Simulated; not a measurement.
**SnAs: 5 runs along one coordinate**

System: SnAs (Fm-3m, 2 atoms in the cell).
Method: Kohn-Sham DFT of a periodic cell, HSEsol, built-in PAW, no spin polarisation.

The 5 runs differ only in the geometry, by an even scaling of the cell at fixed fractional positions. The structure derives from an entry of the Crystallography Open Database.

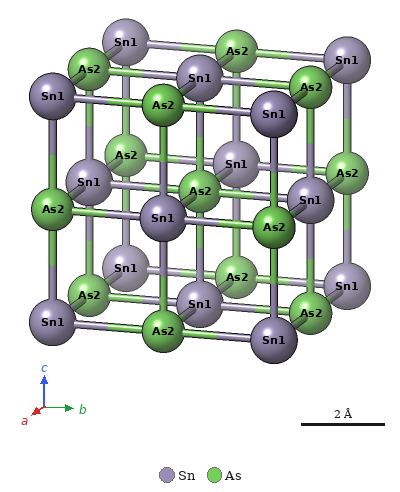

Figure 1. The structure of run 3 (ball-and-stick view of the cell 4 times as large as that of the calculation, set on its symmetry axes, seen slightly off an axis; atoms are numbered from 1 in the order of the input).

## Input of run 3
```yaml
crystal:
  lattice:
    - [0.0, 2.8405, 2.8405]
    - [2.8405, 0.0, 2.8405]
    - [2.8405, 2.8405, 0.0]
  atoms:
    - { symbol: Sn, position: [0.0, 0.0, 0.0] }
    - { symbol: As, position: [0.5, 0.5, 0.5] }
hamiltonian:
  xc:
    exchange: hjs_pbesol
    correlation: pbesol
    exx: { coeff: 0.25, omega: 0.207 }
  pseudopotentials: { kind: paw }
kpoints:
  mp_grid: { grid: [4, 4, 4] }
scf:
  occupations: { method: fermi_dirac, width: 0.05 }
output:
  forces: true
  stress: true
  eigenvalues: true
```

Command:
```bash
dft run input.yaml --threads 2 --pin off --max-ram 5632MiB --backend cpu --events-out ev --progress --plain --runs-dir out
```

Lattice vectors (Å) and fractional positions of run 3:
```
   0.000000    2.840500    2.840500
   2.840500    0.000000    2.840500
   2.840500    2.840500    0.000000
Sn  0.000000  0.000000  0.000000
As  0.500000  0.500000  0.500000
```

Run 2 differs from it as follows:
```diff
-    - [0.0, 2.8405, 2.8405]
-    - [2.8405, 0.0, 2.8405]
-    - [2.8405, 2.8405, 0.0]
+    - [0.0, 2.8214356672, 2.8214356672]
+    - [2.8214356672, 0.0, 2.8214356672]
+    - [2.8214356672, 2.8214356672, 0.0]
```

## Results, with one run withheld

```tsv
run	volume per atom (Å³)	free energy per atom, from the lowest run given (meV)	pressure (GPa)
1	21.543	19.10	5.31
2	22.460	?	?
3	22.918	0.00	−0.52
4	23.377	3.66	−2.05
5	23.835	11.52	−3.42
```

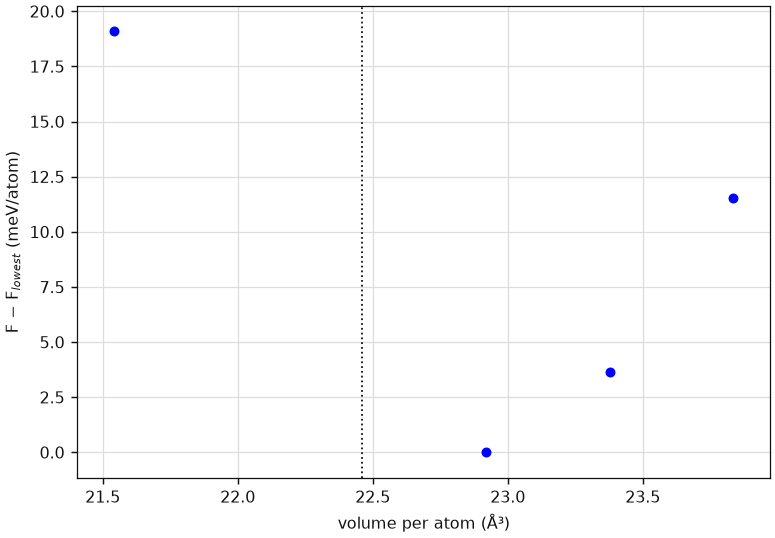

Figure 2. Free energy per atom of the runs given; the dotted line marks run 2.

Fit the runs given and predict run 2.

A quadratic polynomial in V^(−2/3) (the Birch–Murnaghan form), fitted to the 4 runs given, misses them by under 0.01 meV per atom. With x = V^(−2/3) − 0.12404 Å⁻², it reads F = −0.072286 − 670.75 x + 8.6225e+05 x² (meV per atom). At run 2 it gives 1.02 meV per atom, and the run itself gives 0.91. The slope of the fit gives a pressure −dF/dV of 1.23 GPa there, and the run prints 1.21 GPa. The fit has its minimum at 22.783 Å³ per atom, where V d²F/dV² gives 83.4 GPa: the bulk modulus at this level, since symmetry fixes the shape and the positions.

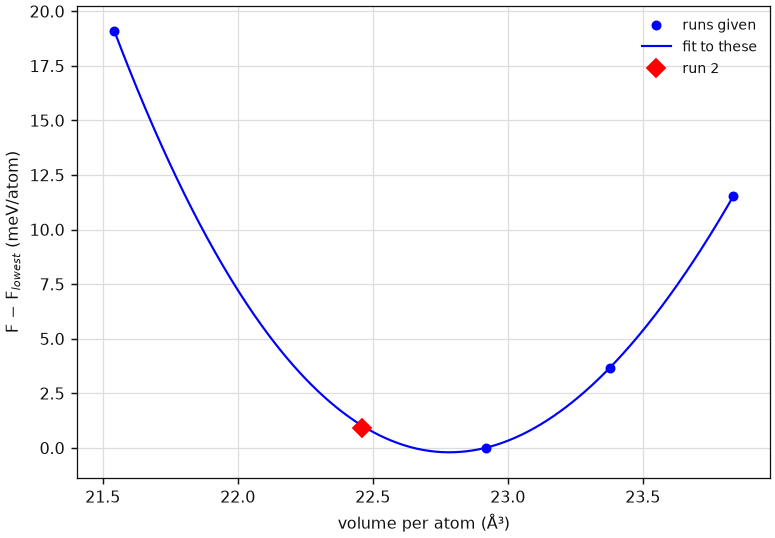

Figure 3. The fit and the withheld run.

## Output, shortened to warnings, some set-up lines, iterations and results (run 2)
```
Warning: output.stress: scf.convergence.dr2_threshold = 1e-7 eV (the SCF's general default) is looser than the 2e-10 eV advised for a printed stress (1e-10 eV for each atom of the cell: 2). What an SCF threshold leaves in a stress goes as its square root, and in the free energy as the threshold itself, and one threshold admits the most on a small cell: of the crystals measured, under no hybrid …
Warning: output.stress: scf.exx.energy_threshold = 1e-6 eV is looser than the 2e-8 eV advised for a stress under a hybrid functional (1e-8 eV for each atom of the cell: 2). Every SCF of the exchange loop can meet its threshold on dr2 while the loop round them stops early: no threshold on dr2 bounds what that leaves in the stress. Set scf.exx.energy_threshold to 2e-8 eV or tighter. The threshold …
Basis set: ecut = 420 eV, 893 PW (Γ), exchange–correlation on 54×54×54 points (8 copies of the dense FFT grid, shifted against one another)
Symmetry: 48 space group operations
k-points: 8 of 64
Initial density: superposition of atomic densities (neutral atoms: chi_scale 0, normalization atom), corrected by the library's trained network
[...]
SCF iter   1: F=—  HF=-10762.989349 eV  |F-HF|=—  |Δ(HF+E_count)|=         —  Δρ=2.13e-3  dr2=1.84e-3  ethr=1.77e-3  ⟨swp⟩=7.8  Hψ=625  notcnv=0
SCF iter   2: F=—  HF=-10762.988001 eV  |F-HF|=—  |Δ(HF+E_count)|=   1.35e-3  Δρ=4.34e-4  dr2=5.56e-5  ethr=1.92e-7  ⟨swp⟩=2.9  Hψ=762  notcnv=0  defer=1
SCF iter   3: F=—  HF=-10762.987994 eV  |F-HF|=—  |Δ(HF+E_count)|=   7.23e-6  Δρ=1.90e-4  dr2=9.22e-6  ethr=1.92e-7  ⟨swp⟩=4.0  Hψ=397  notcnv=0  defer=1
SCF iter   4: F=—  HF=-10762.987999 eV  |F-HF|=—  |Δ(HF+E_count)|=   4.86e-6  Δρ=8.55e-5  dr2=1.07e-6  ethr=3.18e-8  ⟨swp⟩=3.2  Hψ=300  notcnv=0  defer=1
SCF iter   5: F=—  HF=-10762.988001 eV  |F-HF|=—  |Δ(HF+E_count)|=   2.07e-6  Δρ=1.08e-5  dr2=1.81e-8  ethr=3.70e-9  ⟨swp⟩=3.2  Hψ=298  notcnv=0
[... 9 lines ...]
SCF iter   1: F=—  HF=-10800.565208 eV  |F-HF|=—  |Δ(HF+E_count)|=         —  Δρ=4.38e-5  dr2=3.54e-7  ethr=8.91e-7  ⟨swp⟩=3.8  Hψ=328  notcnv=0
SCF iter   2: F=—  HF=-10800.565209 eV  |F-HF|=—  |Δ(HF+E_count)|=   9.29e-7  Δρ=2.58e-5  dr2=1.72e-7  ethr=1.10e-9  ⟨swp⟩=4.1  Hψ=523  notcnv=0
SCF iter   3: F=—  HF=-10800.565209 eV  |F-HF|=—  |Δ(HF+E_count)|=   4.55e-9  Δρ=1.20e-5  dr2=2.27e-8  ethr=5.84e-10  ⟨swp⟩=3.0  Hψ=284  notcnv=0
SCF iter   4: F=-10800.565209 eV  HF=-10800.565209 eV  |F-HF|=5.17e-10  |Δ(HF+E_count)|=  8.62e-10  Δρ=2.66e-6  dr2=1.60e-9  ethr=7.58e-11  ⟨swp⟩=3.8  Hψ=325  notcnv=0  …
SCF 3 converged in 4 iterations: F = -10800.565209 eV  dr2 = 1.60e-9
  Residual-converged pass: ⟨swp⟩=3.0  Hψ=349  notcnv=0  max |occ|·‖R‖ = 2.4e-6 eV (tolerance 2.4e-6 eV)  dr2=1.75e-9  dr2_onsite=6.19e-10  max |Δocc| = 5.8e-12
hybrid outer 2: dexx = +3.184e-7 eV, tail = 1.88e-8 eV, Δε = 2.61e-3 eV (about 9.88e-5 eV left of the loop's levels)
hybrid SCF converged: 2 outer / 9 inner (+7 warm-up), last move |dexx| = 3.18e-7 eV, tail = 1.88e-8 eV
Stability not checked: this state was not tested for a lower state beside it, because the functional holds exact exchange (a hybrid, or Hartree-Fock), whose exchange loop this test does not read (fock_operator; see scf.lower_state_search)
Free energy (F): -10800.565209 eV
Frozen-core exchange: fock
Harris-Foulkes:  -10800.565209 eV  (|F-HF|=5.17e-10)
Internal energy: -10800.558100 eV  (E = F + TS)
E sigma→0 (E₀):  -10800.561654 eV
Entropy (-TS):   -0.007109 eV (-3.554 meV/atom)
Fermi energy:    10.772231 eV
--- Per-component energies (eV) ---
  E_band       = -352.162080
  E_kinetic    = 290.302221
  E_local      = -2411.422177  (includes V_loc(G=0)·N_el)
  E_nonlocal   = -699.639283
  E_hartree    = 1420.807363
  E_xc         = -362.802008
  E_vxc        = -142.125328  (∫ρ·V_xc dr)
  E_exx        = -97.527948  (= α·E_x^exact, valence–valence)
  E_paw        = -5893.904477  (= ΣΔE_a)
  E_vpaw       = -35.834536  (= ΣTr[D̂ρ^β])
  E_aug_tail   = 0.000004  (compensation charges beyond the density's cutoff)
  E_ewald      = -3046.775633
  E_core_change = 0.403835  (= ΣΔE_core)
  E_smearing   = -0.007109  (= −TS)
  E_closure    = 0.000003  (closes the sum)
  Σ components = -10800.565209   (vs F -10800.565209, Δ=0.00e0)
--- Forces (eV/Å), atoms counted from 1 ---
  atom   1  Sn     0.00000000    -0.00000000     0.00000000
  atom   2  As    -0.00000000     0.00000000     0.00000000
  max |Σ_I F_I| component: 3.14e-29 eV/Å
--- Stress (GPa, compression-positive) ---
        1.205297       0.000000       0.000000
       -0.000000       1.205297       0.000000
       -0.000000      -0.000000       1.205297
  P = ⅓ Tr σ = 1.2053 GPa (12.053 kbar)
```

Warnings of the run: the exchange loop's threshold is looser than advised for the stress; the SCF threshold is looser than advised for the printed stress.

Time and hardware: 5 timed runs behind this (HSEsol single point; inputs of 2 atoms) took 7.4 to 7.9 s of wall time each (median 7.9 s), on 2 threads of AMD EPYC 9B14 (Zen 4). The hosts were shared, so the times are rough. The program was a development build.
